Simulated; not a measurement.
# The interstitial Cu_i (void) in MgO (Fm-3m) at charge 0

How does the lattice of MgO (Fm-3m) respond to Cu_i (void) at charge 0, and which states lie at the filling edge? The model is a cell of 54 host atoms with 1 Cu put in.

Program: an electronic-structure code. Level of theory: plane-wave PAW DFT, r2SCAN; relaxation and single points of a defect supercell. Results are calculated unless marked as measured.

### 1. The structure

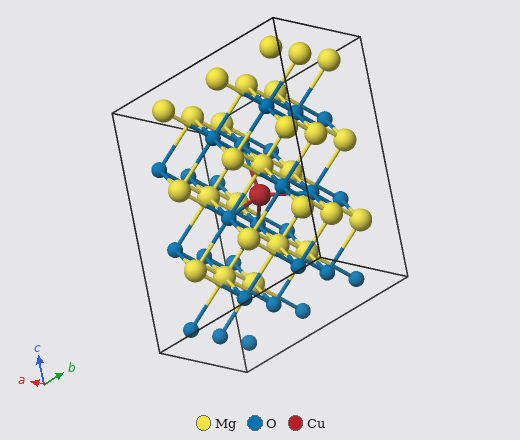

The starting structure, seen slightly off an axis (magnesium yellow, oxygen blue, copper red). Bonds to atoms that aren't drawn are left out.

The cell holds 55 atoms: 27 Mg, 27 O and 1 Cu. Cell: a = 8.925 Å, b = 8.925 Å, c = 8.925 Å, α = 60.0°, β = 60.0°, γ = 60.0°. It derives from MgO (space group Fm-3m). Nearest the centre at fractional (0.250, 0.250, 0.917): Cu55 at 0.00 Å, Mg25 at 1.82 Å, O2 at 1.82 Å, Mg19 at 1.82 Å, O24 at 1.82 Å, O12 at 1.82 Å, Mg7 at 1.82 Å, Mg29 at 1.82 Å.

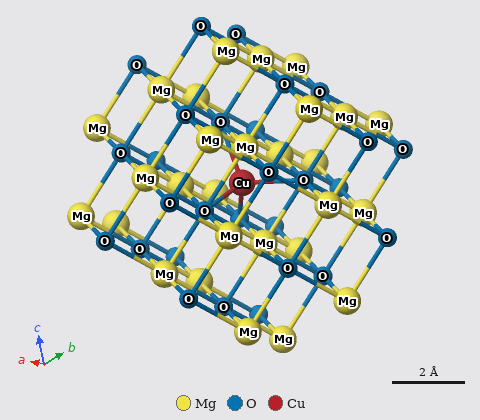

The atoms within 5 Å of the centre.

Coordinates:

```xyz
55
Lattice="0.0000 6.3112 6.3112 6.3112 0.0000 6.3112 6.3112 6.3112 0.0000" Properties=species:S:1:pos:R:3 pbc="T T T"
Mg    0.0000    0.0000    0.0000
O     2.1037    2.1037    2.1037
Mg    2.1037    2.1037    0.0000
O     4.2075    4.2075    2.1037
Mg    4.2075    4.2075    0.0000
O     6.3112    6.3112    2.1037
Mg    2.1037    0.0000    2.1037
O     4.2075    2.1037    4.2075
Mg    4.2075    2.1037    2.1037
O     6.3112    4.2075    4.2075
Mg    6.3112    4.2075    2.1037
O     8.4150    6.3112    4.2075
Mg    4.2075    0.0000    4.2075
O     6.3112    2.1037    6.3112
Mg    6.3112    2.1037    4.2075
O     8.4150    4.2075    6.3112
Mg    8.4150    4.2075    4.2075
O    10.5187    6.3112    6.3112
Mg    0.0000    2.1037    2.1037
O     2.1037    4.2075    4.2075
Mg    2.1037    4.2075    2.1037
O     4.2075    6.3112    4.2075
Mg    4.2075    6.3112    2.1037
O     6.3112    8.4150    4.2075
Mg    2.1037    2.1037    4.2075
O     4.2075    4.2075    6.3112
Mg    4.2075    4.2075    4.2075
O     6.3112    6.3112    6.3112
Mg    6.3112    6.3112    4.2075
O     8.4150    8.4150    6.3112
Mg    4.2075    2.1037    6.3112
O     6.3112    4.2075    8.4150
Mg    6.3112    4.2075    6.3112
O     8.4150    6.3112    8.4150
Mg    8.4150    6.3112    6.3112
O    10.5187    8.4150    8.4150
Mg    0.0000    4.2075    4.2075
O     2.1037    6.3112    6.3112
Mg    2.1037    6.3112    4.2075
O     4.2075    8.4150    6.3112
Mg    4.2075    8.4150    4.2075
O     6.3112   10.5187    6.3112
Mg    2.1037    4.2075    6.3112
O     4.2075    6.3112    8.4150
Mg    4.2075    6.3112    6.3112
O     6.3112    8.4150    8.4150
Mg    6.3112    8.4150    6.3112
O     8.4150   10.5187    8.4150
Mg    4.2075    4.2075    8.4150
O     6.3112    6.3112   10.5187
Mg    6.3112    6.3112    8.4150
O     8.4150    8.4150   10.5187
Mg    8.4150    8.4150    8.4150
O    10.5187   10.5187   10.5187
Cu    7.3631    7.3631    3.1556
```

Known beforehand: the electronic dielectric constant, 3.24, and the static one, 10.37, from a response run on this crystal (DFPT, PBEsol) at that run's own cell.

The cell's shortest repeat is 8.9 Å.

The total moment is held at 1 μB.

### 2. Relaxing the atoms, r2SCAN

Random displacements of about 0.05 Å break the site symmetry at the start, so that the relaxation can reach a distorted minimum if there is one. Forces are taken at one point at (¼, ¼, ¼). The electron count is odd, so at least one spin is unpaired; this run locks the moment at 1 μB.

q0_M1.relax/input.yaml

```yaml
crystal:
  lattice:
    - [0.0, 2.10374764, 2.10374764]
    - [2.10374764, 0.0, 2.10374764]
    - [2.10374764, 2.10374764, 0.0]
  atoms:
    - { symbol: Mg, position: [0.0, 0.0, 0.0] }
    - { symbol: O, position: [0.5, 0.5, 0.5] }
  supercell: [3, 3, 3]
  defects: [{ interstitial: { symbol: Cu, position: [0.25, 0.25, 0.916667] } }]
basis:
  ecutwfc: 500
  xc_grid: 2
hamiltonian:
  xc: r2scan
  pseudopotentials: { kind: paw, paw: { folder: soft_1 } }
kpoints:
  mp_grid: { grid: [1, 1, 1], shift: [0.25, 0.25, 0.25] }
magnetization:
  spin_polarized: true
  initial_magnetization: 1
  spin_locking: { lock_magnetization: hard }
scf:
  occupations: { method: fixed }
  max_iter: 80
output:
  forces: true
  charged_corrections: { epsilon: 3.24, static_epsilon: 10.37 }
relax:
  f_tol: 0.02
  max_steps: 80
  random_displacement: { amplitude: 0.05, seed: 2640 }
checkpoint:
  write: "../q0_M1.relax.run"
  compress: false
  write_wavefunctions: true
  write_every: 100000
```

Run with:

```sh
> dft run input.yaml --threads 4 --pin off --max-ram 7536MiB --backend cpu --events-out ev --progress --plain --runs-dir out
```

Numbers of over 12 decimals in the logs are rounded to 6 here.

Log:

```text
[... repeated set-up lines and file paths are left out, and long positions are rounded to six places ...]
Warning: This run holds its total moment fixed (magnetization.spin_locking.lock_magnetization: hard) and mixes its density by anderson or broyden (scf.mixing.algorithm, typed or taken by auto). [...]
Engine: dft, x86_64-unknown-linux-gnu
Pseudopotentials: kind: paw
Pseudopotential: Mg, paw, valence charge 10, recommended cutoff 500 eV (meta_gga), soft_1/Mg.paw
Pseudopotential: O, paw, valence charge 6, recommended cutoff 500 eV (meta_gga), soft_1/O.paw
Pseudopotential: Cu, paw, valence charge 19, recommended cutoff 500 eV (meta_gga), soft_1/Cu.paw
Functional definition: r2SCAN
  parameter k0 = 0.174
  parameter k1 = 0.065
  parameter a1 = 4.9479
  exchange = r2scan_x(k0 = k0, k1 = k1, a1 = a1)
  correlation = r2scan_c
Crystal: 55 atoms, lattice volume = 502.776 Å³
Basis set: ecut = 500 eV, 12675 PW (Γ), exchange–correlation on 144×144×144 points (8 copies of the dense FFT grid, shifted against one another)
Bands: 281, of which v1, the nominal top of the filled ones, is band 226 counted from 1 (225 counted from 0)
Symmetry: 1 space group operations
k-points: 1
Non-local potential: Mg, projectors of the file, l = 0: 3, l = 1: 2, l = 2: 1
Non-local potential: O, projectors of the file, l = 0: 2, l = 1: 2, l = 2: 1
Non-local potential: Cu, projectors of the file, l = 0: 3, l = 1: 2, l = 2: 3, l = 3: 1
PAW form: soft (Blöchl's): semilocal exchange-correlation on the pseudo side does not see the compensation charge
PAW frozen core: Mg, regenerated for the run's functional (the file was generated under x = pbe(κ = 0.804, μ = 0.219515), c = pbe(β = 0.066725))
PAW frozen core: O, regenerated for the run's functional (the file was generated under x = pbe(κ = 0.804, μ = 0.219515), c = pbe(β = 0.066725))
PAW frozen core: Cu, regenerated for the run's functional (the file was generated under x = pbe(κ = 0.804, μ = 0.219515), c = pbe(β = 0.066725))
PAW one-centre angular grid: Mg, 302 points (default); XC on 224 Gauss nodes
PAW one-centre angular grid: O, 302 points (default); XC on 160 Gauss nodes
PAW one-centre angular grid: Cu, 590 points (default); XC on 160 Gauss nodes
Initial density: superposition of atomic densities (chi_scale 0.1, normalization cell, long waves kept (reshape's long-wave potential 0.26 eV rms))
Starting moments: Σ|m| = 1 μB on 55 of 55 sites
Initial wavefunctions: pseudopotential atomic-orbital guess
Functional: x = r2scan, c = r2scan; τ floored in thin density (d = 2e-4 eV/Å³)
SCF iter   1: F=—  HF=-74057.284862 eV  |F-HF|=—  |Δ(HF+E_count)|=         —  Δρ=4.55e-2 (↑4.23e-2 ↓4.55e-2)  dr2=2.37e1  dr2_τ=4.95e-1  dr2_m=3.66e-2  M=1.000 μB ∫|m|=1.001 μB  β_m=1.20  ethr=3.10e-3  ⟨swp⟩=5.0  Hψ=1626  notcnv=0  defer=104
preconditioner: auto → Resta (q_TF=auto, 2.679 Å⁻¹)  ε∞=3.1  [insulator: Δε(μ)=1.871 eV  Ē_g=16.945 eV  n_scr=168 (ndim 8)  ℏωp=24.8 eV  f_vac=0.000  ε∞_Penn≈3.1]
spin=Collinear: Resta preconditioning applied to the charge; magnetization (m = ρ↑ − ρ↓) channel mixes plain (no charge-response kernel on spin).
SCF iter   2: F=—  HF=-74061.449334 eV  |F-HF|=—  |Δ(HF+E_count)|=    4.16e0  Δρ=2.82e-2 (↑2.82e-2 ↓2.79e-2)  dr2=1.02e1  dr2_τ=8.72e-2  dr2_m=2.64e-3  M=1.000 μB ∫|m|=1.051 μB  β_m=1.20  ethr=3.10e-3  ⟨swp⟩=2.0  Hψ=1037  notcnv=0  defer=104  κ⁻¹=1.0e0(r=1)
SCF iter   3: F=—  HF=-74064.544781 eV  |F-HF|=—  |Δ(HF+E_count)|=    3.10e0  Δρ=1.23e-2 (↑1.15e-2 ↓1.23e-2)  dr2=1.92e0  dr2_τ=3.18e-2  dr2_m=3.37e-3  M=1.000 μB ∫|m|=1.052 μB  β_m=1.20  ethr=2.27e-3  ⟨swp⟩=3.0  Hψ=869  notcnv=0  defer=106  κ⁻¹=1.0e-1(r=2)
SCF iter   4: F=—  HF=-74065.912039 eV  |F-HF|=—  |Δ(HF+E_count)|=    1.37e0  Δρ=4.45e-3 (↑4.45e-3 ↓4.45e-3)  dr2=1.96e-1  dr2_τ=3.92e-3  dr2_m=1.54e-3  M=1.000 μB ∫|m|=1.036 μB  β_m=1.20  ethr=4.25e-4  ⟨swp⟩=2.0  Hψ=1060  notcnv=0  defer=106  κ⁻¹=1.4e-2(r=3)
SCF iter   5: F=—  HF=-74066.073604 eV  |F-HF|=—  |Δ(HF+E_count)|=   1.62e-1  Δρ=2.84e-3 (↑2.84e-3 ↓2.68e-3)  dr2=6.60e-2  dr2_τ=1.03e-3  dr2_m=3.74e-4  M=1.000 μB ∫|m|=1.034 μB  β_m=1.20  ethr=4.34e-5  ⟨swp⟩=2.0  Hψ=645  notcnv=0  defer=107  κ⁻¹=3.4e-3(r=4)
SCF iter   6: F=—  HF=-74066.103186 eV  |F-HF|=—  |Δ(HF+E_count)|=   2.96e-2  Δρ=9.18e-4 (↑9.18e-4 ↓8.80e-4)  dr2=8.60e-3  dr2_τ=1.35e-4  dr2_m=7.27e-5  M=1.000 μB ∫|m|=1.035 μB  β_m=1.20  ethr=1.46e-5  ⟨swp⟩=2.5  Hψ=923  notcnv=0  defer=107  κ⁻¹=4.5e-4(r=5)
SCF iter   7: F=—  HF=-74066.105471 eV  |F-HF|=—  |Δ(HF+E_count)|=   2.29e-3  Δρ=4.85e-4 (↑4.52e-4 ↓4.85e-4)  dr2=2.27e-3  dr2_τ=4.39e-5  dr2_m=2.71e-5  M=1.000 μB ∫|m|=1.035 μB  β_m=1.20  ethr=1.91e-6  ⟨swp⟩=2.0  Hψ=606  notcnv=0  defer=107  κ⁻¹=1.2e-4(r=6)
SCF iter   8: F=—  HF=-74066.106220 eV  |F-HF|=—  |Δ(HF+E_count)|=   7.49e-4  Δρ=1.79e-4 (↑1.77e-4 ↓1.79e-4)  dr2=2.42e-4  dr2_τ=7.52e-6  dr2_m=6.48e-7  M=1.000 μB ∫|m|=1.035 μB  β_m=1.20  ethr=5.04e-7  ⟨swp⟩=2.0  Hψ=970  notcnv=0  defer=107  κ⁻¹=5.0e-6(r=7)
SCF iter   9: F=—  HF=-74066.107125 eV  |F-HF|=—  |Δ(HF+E_count)|=   9.05e-4  Δρ=1.76e-4 (↑1.76e-4 ↓1.54e-4)  dr2=2.40e-4  dr2_τ=1.45e-6  dr2_m=8.34e-7  M=1.000 μB ∫|m|=1.035 μB  β_m=1.20  ethr=5.36e-8  ⟨swp⟩=3.0  Hψ=926  notcnv=0  defer=107  κ⁻¹=2.2e-6(r=8)
SCF iter  10: F=—  HF=-74066.107206 eV  |F-HF|=—  |Δ(HF+E_count)|=   8.11e-5  Δρ=1.21e-4 (↑1.21e-4 ↓1.11e-4)  dr2=1.22e-4  dr2_τ=7.88e-7  dr2_m=1.83e-7  M=1.000 μB ∫|m|=1.035 μB  β_m=1.20  ethr=5.31e-8  ⟨swp⟩=2.0  Hψ=641  notcnv=0  defer=107  κ⁻¹=6.7e-7(r=8)
SCF iter  11: F=—  HF=-74066.107228 eV  |F-HF|=—  |Δ(HF+E_count)|=   2.23e-5  Δρ=3.64e-5 (↑3.64e-5 ↓3.34e-5)  dr2=1.32e-5  dr2_τ=1.05e-7  dr2_m=7.87e-8  M=1.000 μB ∫|m|=1.035 μB  β_m=1.20  ethr=2.71e-8  ⟨swp⟩=2.0  Hψ=919  notcnv=0  defer=107  κ⁻¹=5.4e-7(r=8)
SCF iter  12: F=-74066.107222 eV  HF=-74066.107223 eV  |F-HF|=8.53e-7  |Δ(HF+E_count)|=   5.72e-6  Δρ=1.25e-5 (↑1.25e-5 ↓1.13e-5)  dr2=1.82e-6  dr2_τ=2.56e-8  dr2_m=4.20e-9  M=1.000 μB ∫|m|=1.034 μB  ethr=2.22e-9  ⟨swp⟩=3.0  Hψ=1472  notcnv=0
SCF 1 converged in 12 iterations: F = -74066.107222 eV  dr2 = 1.82e-6
  greatest PAW one-centre occupation: 1.003 electrons in one spin orbital (limit 2), on the Cu atom at site 54 (counted from 0), in its partial waves of l = 0
relax step   1: F+E_penalty+E_count = -74066.10722173 eV  Δ(F+E_penalty+E_count) = +0.000e0 eV  max|allowed force component| = 7.048e0 eV/Å  Δτ_max = 0.0000 Å  (12 SCF iters, dr2 threshold 1.00e-5 eV, accepted)
[... the SCF cycles and remarks between the steps are left out from here to the last step ...]
relax step   2: F+E_penalty+E_count = -74071.57983037 eV  Δ(F+E_penalty+E_count) = -5.473e0 eV  max|allowed force component| = 3.515e0 eV/Å  Δτ_max = 0.1629 Å  (8 SCF iters, dr2 threshold 1.00e-4 eV, accepted)
relax step   3: F+E_penalty+E_count = -74074.54643197 eV  Δ(F+E_penalty+E_count) = -2.967e0 eV  max|allowed force component| = 5.687e-1 eV/Å  Δτ_max = 0.2000 Å  (8 SCF iters, dr2 threshold 1.00e-4 eV, accepted)
relax step   4: F+E_penalty+E_count = -74074.68782178 eV  Δ(F+E_penalty+E_count) = -1.414e-1 eV  max|allowed force component| = 1.035e-1 eV/Å  Δτ_max = 0.0657 Å  (7 SCF iters, dr2 threshold 2.02e-5 eV, accepted)
relax step   5: F+E_penalty+E_count = -74074.69663748 eV  Δ(F+E_penalty+E_count) = -8.816e-3 eV  max|allowed force component| = 1.657e-2 eV/Å  Δτ_max = 0.0148 Å  (8 SCF iters, dr2 threshold 6.70e-7 eV, accepted)
iter 1 solved again at ethr=1.61e-11 eV; its pass at ethr=3.10e-3 eV (dr2=7.28e-8 eV) is discarded
SCF iter   1: F=—  HF=-74074.696637 eV  |F-HF|=—  |Δ(HF+E_count)|=         —  Δρ=2.42e-6 (↑2.37e-6 ↓2.42e-6)  dr2=7.29e-8  dr2_τ=9.54e-10  dr2_m=2.15e-10  M=1.000 μB ∫|m|=1.078 μB  β_m=1.20  ethr=1.61e-11  ⟨swp⟩=1.0  Hψ=1384  notcnv=0  defer=94
SCF iter   2: F=-74074.696637 eV  HF=-74074.696637 eV  |F-HF|=1.48e-8  |Δ(HF+E_count)|=   1.67e-8  Δρ=1.73e-6 (↑1.73e-6 ↓1.73e-6)  dr2=4.02e-8  dr2_τ=5.20e-10  dr2_m=6.70e-12  M=1.000 μB ∫|m|=1.078 μB  ethr=1.61e-11  ⟨swp⟩=2.5  Hψ=1247  notcnv=0
SCF 6 converged in 2 iterations: F = -74074.696637 eV  dr2 = 4.02e-8
relax step   6: F+E_penalty+E_count = -74074.69663749 eV  Δ(F+E_penalty+E_count) = -7.756e-9 eV  max|allowed force component| = 1.657e-2 eV/Å  Δτ_max = 0.0000 Å  (2 SCF iters, accepted)
NSCF: frozen V_eff on 1 k-points
the band table was solved once a step of the walk had ended and its energy, with any forces and stress, was formed, with the checks that follow a solve (2295 applications of the Hamiltonian). They found nothing against the state; [...]
iter 1 solved again at ethr=8.91e-12 eV; its pass at ethr=3.10e-3 eV (dr2=4.02e-8 eV) is discarded
SCF iter   1: F=—  HF=-74074.696637 eV  |F-HF|=—  |Δ(HF+E_count)|=         —  Δρ=1.73e-6 (↑1.73e-6 ↓1.73e-6)  dr2=4.02e-8  dr2_τ=5.20e-10  dr2_m=6.89e-12  M=1.000 μB ∫|m|=1.078 μB  β_m=1.20  ethr=8.91e-12  ⟨swp⟩=1.0  Hψ=1566  notcnv=0
SCF iter   2: F=-74074.696637 eV  HF=-74074.696637 eV  |F-HF|=8.98e-9  |Δ(HF+E_count)|=   9.59e-9  Δρ=1.27e-6 (↑1.27e-6 ↓1.27e-6)  dr2=2.27e-8  dr2_τ=2.91e-10  dr2_m=4.97e-13  M=1.000 μB ∫|m|=1.078 μB  ethr=8.91e-12  ⟨swp⟩=2.0  Hψ=1021  notcnv=0
SCF 7 converged in 2 iterations: F = -74074.696637 eV  dr2 = 2.27e-8
NSCF: frozen V_eff on 1 k-points
the band table was solved once a step of the walk had ended and its energy, with any forces and stress, was formed, with the checks that follow a solve (1621 applications of the Hamiltonian). They found nothing against the state; [...]
SCF converged after 2 iterations
Stability not checked: this state was not tested for a lower state beside it, because the mixer in use, unlike msr1, does not test its closes by its own steps (another_mixer; see scf.mixing.algorithm and scf.lower_state_search)
Magnetization: 1.0000 μB (226.0000 up, 225.0000 down)
Absolute magnetization: 1.0908 μB (∫|ρ↑−ρ↓|, with the PAW one-centre terms)
Spin contamination: 0.0012 ħ² per cell (⟨S²⟩ above its minimum at these occupations)
Per-site moments (μB) at R_I (Å): [(0.00312153, 0.833535), (0.042829, 0.819203), (0.003596, 0.835448), [... 52 left out ...]
Free energy (F): -74074.696637 eV
Harris-Foulkes:  -74074.696637 eV  (|F-HF|=8.98e-9)
Internal energy: -74074.696637 eV  (E = F + TS)
E sigma→0 (E₀):  -74074.696637 eV
Fermi energy:    13.669311 (↑ 13.669311, ↓ 9.552471) eV
--- Per-component energies (eV) ---
  E_band       = -8738.294925
  E_kinetic    = 6893.993902
  E_local      = -51512.143267  (includes V_loc(G=0)·N_el)
  E_nonlocal   = 7579.840048
  E_hartree    = 17788.213986
  E_xc         = -2735.412790
  E_vxc        = -3941.463927  (∫ρ·V_xc dr)
  E_paw        = -14510.320823  (= ΣΔE_a)
  E_vpaw       = -3586.216441  (= ΣTr[D̂ρ^β])
  E_aug_tail   = 0.008073  (compensation charges beyond the density's cutoff)
  E_vtau       = 251.254189  (kinetic-family band-sum trace: ∫τ·v_τ [+ j·A + Jᵃ·Aᵃ] dr)
  E_ewald      = -37577.004633
  E_core_change = -1.871135  (= ΣΔE_core)
  E_smearing   = -0.000000  (= −TS)
  E_closure    = -0.000000  (closes the sum)
  Σ components = -74074.696637   (vs F -74074.696637, Δ=0.00e0)
--- Forces (eV/Å), atoms counted from 1 ---
  atom   1  Mg     0.00601465     0.00269438     0.00352382
  atom   2  O     -0.00795617    -0.00357977     0.01682016
  [... 3 atoms left out ...]
  atom   6  O     -0.00268883     0.00475464    -0.01157439
  atom   7  Mg     0.00452878    -0.00079862    -0.00332290
  atom   8  O     -0.00044989    -0.00555821     0.00065499
  [... 3 atoms left out ...]
  atom  12  O      0.00766843     0.01221672     0.00231179
  [... 6 atoms left out ...]
  atom  19  Mg     0.00096702     0.00416411    -0.00241640
  [... 4 atoms left out ...]
  atom  24  O      0.01424761     0.00535933    -0.00398428
  atom  25  Mg     0.00352577     0.00589626     0.00180280
  [... 3 atoms left out ...]
  atom  29  Mg    -0.00342933    -0.00328186     0.00648211
  [... 25 atoms left out ...]
  atom  55  Cu    -0.00657465    -0.00978708     0.00067476
  max |Σ_I F_I| component: 1.68e-2 eV/Å
--- Band table (eV) ---
  k-point 0 ↑: bands = ["-104.9340", "-66.9620", "-66.9616", "-66.9605", [... 273 left out ...] "21.7181", "21.7206", "21.8491", "21.9207"]
  k-point 0 ↓: bands = ["-104.9790", "-66.9511", "-66.9506", "-66.9495", [... 273 left out ...] "21.7701", "21.7726", "21.9089", "21.9870"]
--- Relaxed structure (6 steps of the walk, 6 accepted, 0 SCFs on fresh bases) ---
  F+E_penalty+E_count = -74074.69663749 eV   max|allowed force component| = 1.657e-2 eV/Å
  atoms:
    - { symbol: Mg, position: [-0.000759, -0.000251, -0.001715] }
    - { symbol: O, position: [0.159384, 0.160111, 0.188705] }
    [... 3 atoms left out ...]
    - { symbol: O, position: [0.158880, 0.159647, 0.824240] }
    - { symbol: Mg, position: [-0.046412, 0.349642, 0.014724] }
    - { symbol: O, position: [0.166030, 0.503366, 0.168695] }
    [... 3 atoms left out ...]
    - { symbol: O, position: [0.159818, 0.522305, 0.825472] }
    [... 6 atoms left out ...]
    - { symbol: Mg, position: [0.349303, -0.046411, 0.014881] }
    [... 4 atoms left out ...]
    - { symbol: O, position: [0.522227, 0.160284, 0.825252] }
    - { symbol: Mg, position: [0.348247, 0.348870, 0.014053] }
    [... 3 atoms left out ...]
    - { symbol: Mg, position: [0.348698, 0.349240, 0.620176] }
    [... 25 atoms left out ...]
    - { symbol: Cu, position: [0.249287, 0.249091, 0.916211] }
```

Run time: 2.2 min. Hardware: 4 threads of Intel Xeon 6975P-C (Granite Rapids), shared host; peak memory 2.6 GiB; 8.3 min of CPU time.

The steps of the relaxation:

| step | energy less that of the first step (eV) | largest force component (eV/Å) |
| --- | --- | --- |
| 1 | 0.0000 | 7.0483 |
| 2 | -5.4726 | 3.5151 |
| 3 | -8.4392 | 0.5687 |
| 4 | -8.5806 | 0.1035 |
| 5 | -8.5894 | 0.0166 |
| 6 | -8.5894 | 0.0166 |

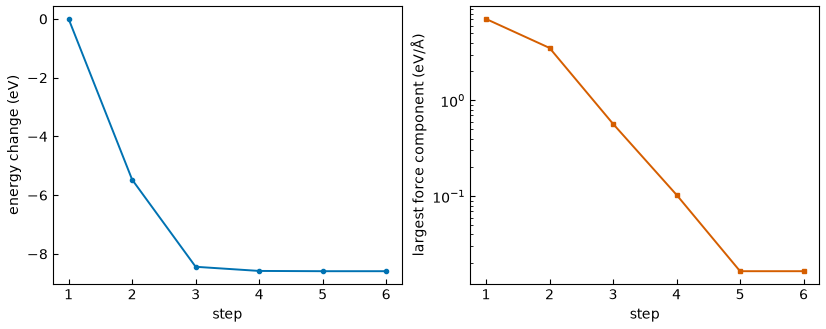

Energy and largest force along the relaxation.

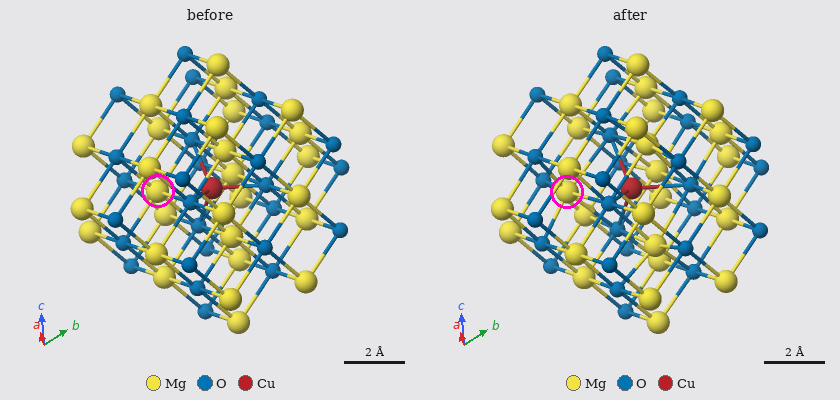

Before and after: the atoms that start within 5 Å of the centre. Mg19, which moves most, is ringed if it is among them.

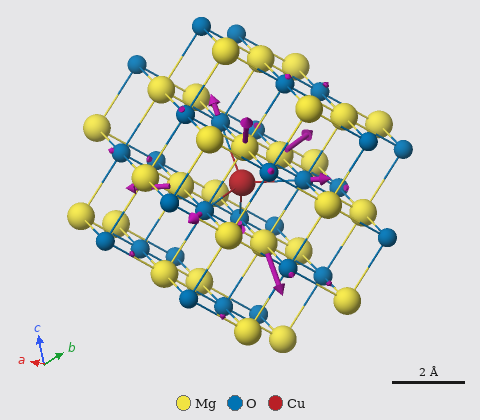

Displacements in the relaxation from the typed sites near the centre, exaggerated, the mean shift taken out; the longest in the cell stands for 0.34 Å.

The atoms that moved most (Å, from the sites as typed, ahead of the random displacement, the mean shift of all atoms taken out):

| atom | dx | dy | dz | length |
| --- | --- | --- | --- | --- |
| Mg19 | -0.198 | 0.199 | -0.196 | 0.342 |
| Mg7 | 0.197 | -0.196 | -0.194 | 0.339 |
| Mg29 | -0.192 | -0.192 | 0.194 | 0.333 |
| Mg25 | 0.188 | 0.187 | 0.189 | 0.326 |
| O6 | -0.100 | -0.102 | -0.097 | 0.173 |
| O2 | 0.099 | 0.097 | -0.091 | 0.166 |
| O24 | -0.090 | 0.094 | 0.096 | 0.162 |
| O12 | 0.093 | -0.088 | 0.094 | 0.159 |

The largest force component ends at 0.0166 eV/Å, within the tolerance of 0.02 eV/Å. The energy fell by 8.59 eV, counted from the randomly displaced start.

Neighbours of Cu55 at the end:

| atom | distance (Å) |
| --- | --- |
| O6 | 1.981 |
| O2 | 1.986 |
| O24 | 1.989 |
| O12 | 1.991 |
| Mg19 | 2.154 |
| Mg7 | 2.155 |
| Mg29 | 2.157 |
| Mg25 | 2.161 |

[end of part 1 of 2]

[Logs are printed without paths, hosts, clocks, repeated set-up lines and the standing remarks that a program may print on its own settings, such as how far it seeks lower states.]

[Hosts, paths, dates, database ids (printed as entryN), source tags and the programs' standing remarks are cut or masked in the printed files.]

[A defect's name tells the site on which it was built; relaxed atoms can leave that site.]

[For some hosts the program warned that the k-mesh of the response run may be too coarse for force constants and the static dielectric constant; such warnings are not shown here.]
